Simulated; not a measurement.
**Run report: CaBi₂, geometry relaxation (part 1 of 2)**

- system: CaBi₂ (Cmcm, 6 atoms in the cell)
- method: DFT, PBE, plane waves, PAW, no spin polarisation

The structure derives from a Materials Project entry. Figures and captions count atoms from 1; the log counts them from 0 in places.

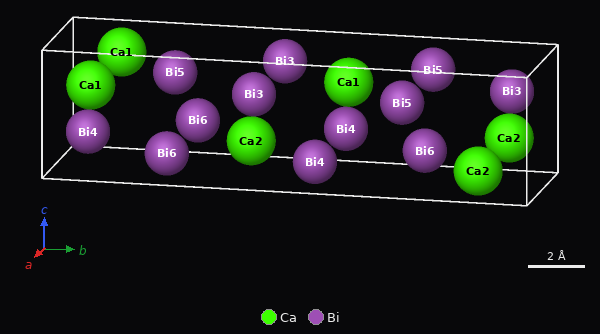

Fig. 1: The structure as given in the input (spheres-only view of the cell 2 times as large as that of the calculation, set on its symmetry axes, seen slightly off an axis; atoms are numbered from 1 in the order of the input).

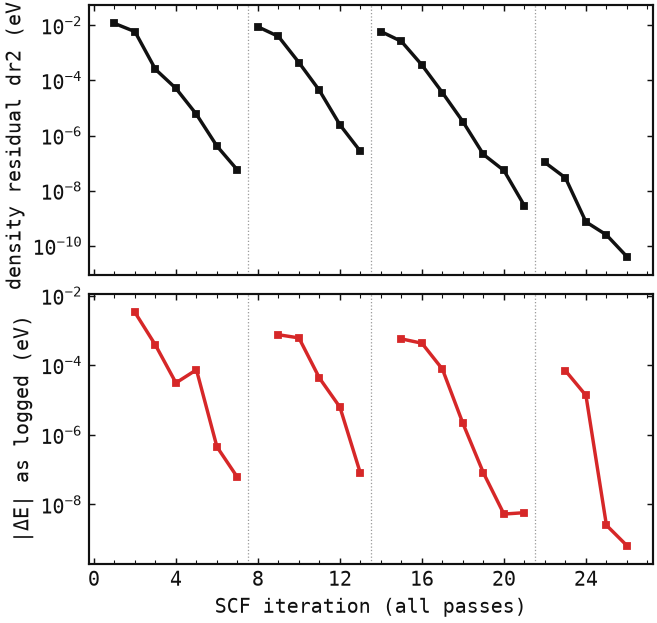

Fig. 2: Convergence of the self-consistent field: density residual dr2 and size of the energy change against the SCF iteration. The dotted lines part the SCF passes of the relaxation: geometry steps, rejected trials and re-solves on a re-selected basis. The passes take 7, 6, 8 and 5 iterations.

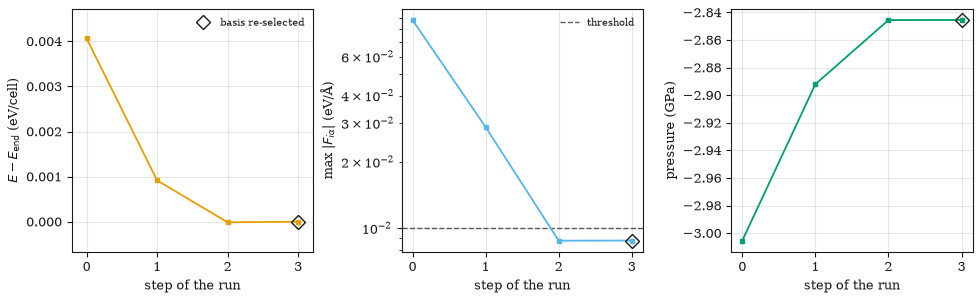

Fig. 3: Progress of the relaxation, step by step (the first geometry is step 0 here and step 1 in the log).

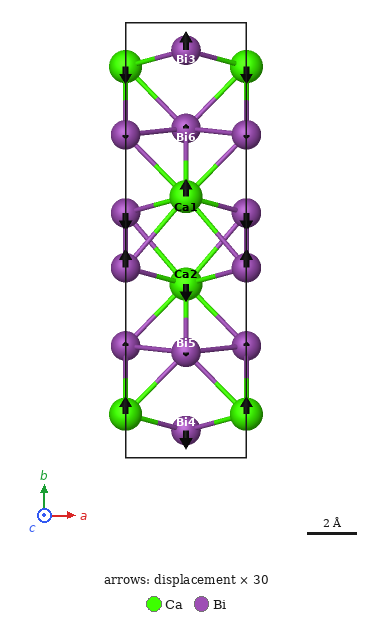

Fig. 4: The starting structure with the displacements (without the part carried along by the change of the cell) as black arrows, magnified 30 times (ball-and-stick view of the cell 2 times as large as that of the calculation, set on its symmetry axes, along the c axis). The largest moves relative to the cell, 0.026 Å, are those of Bi3 and Bi4. By element the largest moves are Bi 0.026 Å, Ca 0.025 Å. The drawn cell changes at constant volume: a 4.944 → 4.934 Å (−0.2 %), b 17.799 → 17.911 Å (+0.6 %), c 4.728 → 4.709 Å (−0.4 %). Among the contacts that change: Bi3–Bi4 3.255 → 3.221 Å, Ca1–Bi5 3.537 → 3.522 Å, Ca1–Bi3 3.817 → 3.826 Å, Bi5–Bi6 3.431 → 3.421 Å. The space group stays Cmcm (No. 63). The energy falls by 4.1 meV per cell of the calculation in 2 geometry steps. The largest force component goes from 0.088 to 0.0088 eV/Å. Pressure: −3.01 GPa at the start and −2.85 GPa at the end. A last SCF at the same geometry on a re-selected plane-wave basis shifts the energy by +0.0 meV per cell of the calculation. (Atoms are counted from 1 in the order of the input.)

The input and output of the run follow.

**Input file**
```yaml
crystal:
  lattice:
    - [2.4721048782, -8.8997101243, 0.0]
    - [2.4721048782, 8.8997101243, 0.0]
    - [0.0, 0.0, 4.728452578]
  atoms:
    - { symbol: Ca, position: [0.899475317, 0.100524683, 0.75] }
    - { symbol: Ca, position: [0.100524683, 0.899475317, 0.25] }
    - { symbol: Bi, position: [0.5628437514, 0.4371562486, 0.75] }
    - { symbol: Bi, position: [0.4371562486, 0.5628437514, 0.25] }
    - { symbol: Bi, position: [0.2573830191, 0.7426169809, 0.75] }
    - { symbol: Bi, position: [0.7426169809, 0.2573830191, 0.25] }
basis:
  ecutwfc: 420
kpoints:
  mp_grid: { grid: [4, 4, 4] }
hamiltonian:
  xc: pbe
scf:
  occupations: { method: fermi_dirac, width: 0.15 }
output:
  forces: true
  stress: true
  eigenvalues: true
relax:
  adjacent_minimum: "off"
  f_tol: 0.01
  max_steps: 30
  cell: { stress_tol: 0.1, fix: [volume] }
```

Launch command:
```bash
dft run input.yaml --threads 2 --pin off --max-ram 5120MiB --backend cpu --events-out ev --progress --plain --runs-dir out
```

**The program's output**
```
band count auto-derived: 49 (N_el = 80.0; filled up to band 40; 48 by the electrons, moments and atoms)
Engine: dft, x86_64-unknown-linux-gnu
Pseudopotentials: kind: paw
Pseudopotential: Ca, paw, valence charge 10, recommended cutoff 420 eV (normal), Ca.paw
Pseudopotential: Bi, paw, valence charge 15, recommended cutoff 420 eV (normal), Bi.paw
Functional definition: PBE
  parameter kappa = 0.804
  parameter beta = 0.06672455060314922
  exchange = pbe_x(kappa = kappa, mu = beta*pi^2/3)
  correlation = pbe_c(beta = beta)
Crystal: 6 atoms, lattice volume = 208.062 Å³
Basis set: ecut = 420 eV, 4055 PW (Γ), exchange–correlation on 128×128×64 points (8 copies of the dense FFT grid, shifted against one another)
Bands: 49, of which v1, the nominal top of the filled ones, is band 40 counted from 1 (39 counted from 0)
Symmetry: 8 space group operations
Space group: Cmcm (ITA 63), of the structure as read, at distance tolerance 5.9e-5 Å
k-points: 21 of 64
Non-local potential: Ca, projectors of the file, l = 0: 3, l = 1: 2, l = 2: 2
Non-local potential: Bi, projectors of the file, l = 0: 2, l = 1: 2, l = 2: 2, l = 3: 2
PAW form: soft (Blöchl's): semilocal exchange-correlation on the pseudo side does not see the compensation charge
PAW one-centre angular grid: Ca, 110 points (default); XC on 64 Gauss nodes
PAW one-centre angular grid: Bi, 590 points (default); XC on 64 Gauss nodes
Initial density: superposition of atomic densities (neutral atoms: chi_scale 0, normalization atom), corrected by the library's trained network
Initial wavefunctions: pseudopotential atomic-orbital guess
Functional: x = pbe(κ = 0.804, μ = 0.2195149727645171), c = pbe(β = 0.06672455060314922)
SCF iter   1: F=—  HF=-53223.135261 eV  |F-HF|=—  |Δ(HF+E_count)|=         —  Δρ=1.51e-3  dr2=1.17e-2  ethr=1.77e-3  ⟨swp⟩=11.5  Hψ=5051  notcnv=0
preconditioner: auto → Kerker (q_TF=auto, 2.327 Å⁻¹)  [metal: Δε(μ)=0.150 eV  Ē_g=6.924 eV  σ=0.150 eV  W_gap=0.24  n_scr=44 (ndim 8)  ℏωp=12.6 eV  f_vac=0.000  D(μ)=2.37/eV (n_scr^D=10)]
SCF iter   2: F=—  HF=-53223.138575 eV  |F-HF|=—  |Δ(HF+E_count)|=   3.31e-3  Δρ=9.87e-4  dr2=5.88e-3  ethr=1.46e-5  ⟨swp⟩=2.0  Hψ=1408  notcnv=0
SCF iter   3: F=—  HF=-53223.138194 eV  |F-HF|=—  |Δ(HF+E_count)|=   3.81e-4  Δρ=2.38e-4  dr2=2.52e-4  ethr=7.35e-6  ⟨swp⟩=2.0  Hψ=1202  notcnv=0
SCF iter   4: F=—  HF=-53223.138163 eV  |F-HF|=—  |Δ(HF+E_count)|=   3.12e-5  Δρ=1.25e-4  dr2=5.13e-5  ethr=3.15e-7  ⟨swp⟩=3.0  Hψ=2000  notcnv=0
SCF iter   5: F=—  HF=-53223.138237 eV  |F-HF|=—  |Δ(HF+E_count)|=   7.42e-5  Δρ=3.49e-5  dr2=5.86e-6  ethr=6.42e-8  ⟨swp⟩=2.0  Hψ=1198  notcnv=0
SCF iter   6: F=—  HF=-53223.138238 eV  |F-HF|=—  |Δ(HF+E_count)|=   4.53e-7  Δρ=9.79e-6  dr2=4.13e-7  ethr=7.33e-9  ⟨swp⟩=2.0  Hψ=1206  notcnv=0
SCF iter   7: F=-53223.138238 eV  HF=-53223.138238 eV  |F-HF|=1.82e-8  |Δ(HF+E_count)|=   6.02e-8  Δρ=3.45e-6  dr2=5.59e-8  ethr=1.25e-10  ⟨swp⟩=8.8  Hψ=4770  notcnv=0
SCF 1 converged in 7 iterations: F = -53223.138238 eV  dr2 = 5.59e-8
  greatest PAW one-centre occupation: 0.995 electrons in one spin orbital (limit 2), on the Ca atom at site 1 (counted from 0), in its partial waves of l = 0
relax step   1: F+E_penalty+E_count = -53223.13823778 eV  Δ(F+E_penalty+E_count) = +0.000e0 eV  max|allowed force component| = 8.810e-2 eV/Å  Δτ_max = 0.0000 Å  P = -3.005 GPa  Ω = 208.062 Å³  fix = [volume]  reactions: volume -3.005 GPa  (7 SCF iters, dr2 threshold 1.00e-7 eV, accepted)
Basis set: ecut = 420 eV, 4039 PW (Γ), exchange–correlation on 128×128×64 points (8 copies of the dense FFT grid, shifted against one another)
Initial density: handed on by an earlier stage of this run
Initial wavefunctions: those handed on with the density
iter 1 solved again at ethr=1.03e-5 eV; its pass at ethr=3.10e-3 eV (dr2=8.26e-3 eV) is discarded
SCF iter   1: F=—  HF=-53223.142802 eV  |F-HF|=—  |Δ(HF+E_count)|=         —  Δρ=7.89e-4  dr2=8.80e-3  ethr=1.03e-5  ⟨swp⟩=2.8  Hψ=5145  notcnv=0
preconditioner: auto → Kerker (q_TF=auto, 2.327 Å⁻¹)  [metal: Δε(μ)=0.125 eV  Ē_g=6.947 eV  σ=0.150 eV  W_gap=0.20  n_scr=44 (ndim 8)  ℏωp=12.6 eV  f_vac=0.000  D(μ)=2.30/eV (n_scr^D=10)]
SCF iter   2: F=—  HF=-53223.142048 eV  |F-HF|=—  |Δ(HF+E_count)|=   7.54e-4  Δρ=4.52e-4  dr2=3.93e-3  ethr=1.03e-5  ⟨swp⟩=1.0  Hψ=1030  notcnv=0
SCF iter   3: F=—  HF=-53223.141437 eV  |F-HF|=—  |Δ(HF+E_count)|=   6.11e-4  Δρ=1.53e-4  dr2=4.44e-4  ethr=4.91e-6  ⟨swp⟩=1.9  Hψ=1071  notcnv=0
SCF iter   4: F=—  HF=-53223.141394 eV  |F-HF|=—  |Δ(HF+E_count)|=   4.29e-5  Δρ=8.43e-5  dr2=4.31e-5  ethr=5.55e-7  ⟨swp⟩=2.0  Hψ=1266  notcnv=0
SCF iter   5: F=—  HF=-53223.141388 eV  |F-HF|=—  |Δ(HF+E_count)|=   6.25e-6  Δρ=2.73e-5  dr2=2.44e-6  ethr=5.39e-8  ⟨swp⟩=2.0  Hψ=1669  notcnv=0
SCF iter   6: F=-53223.141388 eV  HF=-53223.141388 eV  |F-HF|=3.34e-8  |Δ(HF+E_count)|=   7.81e-8  Δρ=7.92e-6  dr2=2.65e-7  ethr=6.06e-10  ⟨swp⟩=9.0  Hψ=4904  notcnv=0
SCF 2 converged in 6 iterations: F = -53223.141388 eV  dr2 = 2.65e-7
relax step   2: F+E_penalty+E_count = -53223.14138807 eV  Δ(F+E_penalty+E_count) = -3.150e-3 eV  max|allowed force component| = 2.878e-2 eV/Å  Δτ_max = 0.0212 Å  P = -2.892 GPa  Ω = 208.062 Å³  energy of the carried Pulay correction = -4.609e-18 eV  fix = [volume]  reactions: volume -2.892 GPa  (6 SCF iters, dr2 threshold 4.85e-7 eV, accepted)
Basis set: ecut = 420 eV, 4047 PW (Γ), exchange–correlation on 128×128×64 points (8 copies of the dense FFT grid, shifted against one another)
iter 1 solved again at ethr=6.68e-6 eV; its pass at ethr=3.10e-3 eV (dr2=5.34e-3 eV) is discarded
SCF iter   1: F=—  HF=-53223.143398 eV  |F-HF|=—  |Δ(HF+E_count)|=         —  Δρ=7.21e-4  dr2=5.93e-3  ethr=6.68e-6  ⟨swp⟩=2.3  Hψ=5090  notcnv=0
preconditioner: auto → Kerker (q_TF=auto, 2.327 Å⁻¹)  [metal: Δε(μ)=0.110 eV  Ē_g=6.949 eV  σ=0.150 eV  W_gap=0.18  n_scr=44 (ndim 8)  ℏωp=12.6 eV  f_vac=0.000  D(μ)=2.27/eV (n_scr^D=10)]
SCF iter   2: F=—  HF=-53223.142825 eV  |F-HF|=—  |Δ(HF+E_count)|=   5.73e-4  Δρ=3.99e-4  dr2=2.60e-3  ethr=6.68e-6  ⟨swp⟩=1.0  Hψ=1029  notcnv=0
SCF iter   3: F=—  HF=-53223.142395 eV  |F-HF|=—  |Δ(HF+E_count)|=   4.30e-4  Δρ=1.44e-4  dr2=3.61e-4  ethr=3.25e-6  ⟨swp⟩=1.8  Hψ=1057  notcnv=0
SCF iter   4: F=—  HF=-53223.142318 eV  |F-HF|=—  |Δ(HF+E_count)|=   7.73e-5  Δρ=7.22e-5  dr2=3.59e-5  ethr=4.52e-7  ⟨swp⟩=2.0  Hψ=1791  notcnv=0
SCF iter   5: F=—  HF=-53223.142316 eV  |F-HF|=—  |Δ(HF+E_count)|=   2.13e-6  Δρ=2.52e-5  dr2=3.17e-6  ethr=4.48e-8  ⟨swp⟩=2.4  Hψ=1800  notcnv=0
SCF iter   6: F=—  HF=-53223.142316 eV  |F-HF|=—  |Δ(HF+E_count)|=   8.07e-8  Δρ=6.41e-6  dr2=2.06e-7  ethr=3.97e-9  ⟨swp⟩=2.0  Hψ=1845  notcnv=0
SCF iter   7: F=—  HF=-53223.142316 eV  |F-HF|=—  |Δ(HF+E_count)|=   5.30e-9  Δρ=2.58e-6  dr2=5.39e-8  ethr=6.47e-11  ⟨swp⟩=8.6  Hψ=4670  notcnv=0
SCF iter   8: F=-53223.142316 eV  HF=-53223.142316 eV  |F-HF|=7.06e-10  |Δ(HF+E_count)|=   5.81e-9  Δρ=8.02e-7  dr2=2.83e-9  ethr=6.47e-11  ⟨swp⟩=4.6  Hψ=3080  notcnv=0
SCF 3 converged in 8 iterations: F = -53223.142316 eV  dr2 = 2.83e-9
relax step   3: F+E_penalty+E_count = -53223.14231559 eV  Δ(F+E_penalty+E_count) = -9.275e-4 eV  max|allowed force component| = 8.774e-3 eV/Å  Δτ_max = 0.0144 Å  P = -2.846 GPa  Ω = 208.062 Å³  energy of the carried Pulay correction = -1.383e-17 eV  fix = [volume]  reactions: volume -2.846 GPa  (8 SCF iters, dr2 threshold 5.18e-8 eV, accepted)
Initial wavefunctions: pseudopotential atomic-orbital guess (no wavefunctions were taken with the density)
iter 1 solved again at ethr=4.36e-7 eV; its pass at ethr=3.10e-3 eV (dr2=3.49e-4 eV) is discarded
```

Timing: the PBE fixed-volume relaxation behind this (6 atoms in its input) needed 27 s of wall time on 2 threads of Intel Xeon Platinum 8259CL (Skylake/Cascade Lake), with a peak memory of 0.67 GiB. The host was shared, so the time is rough. The program was a development build.
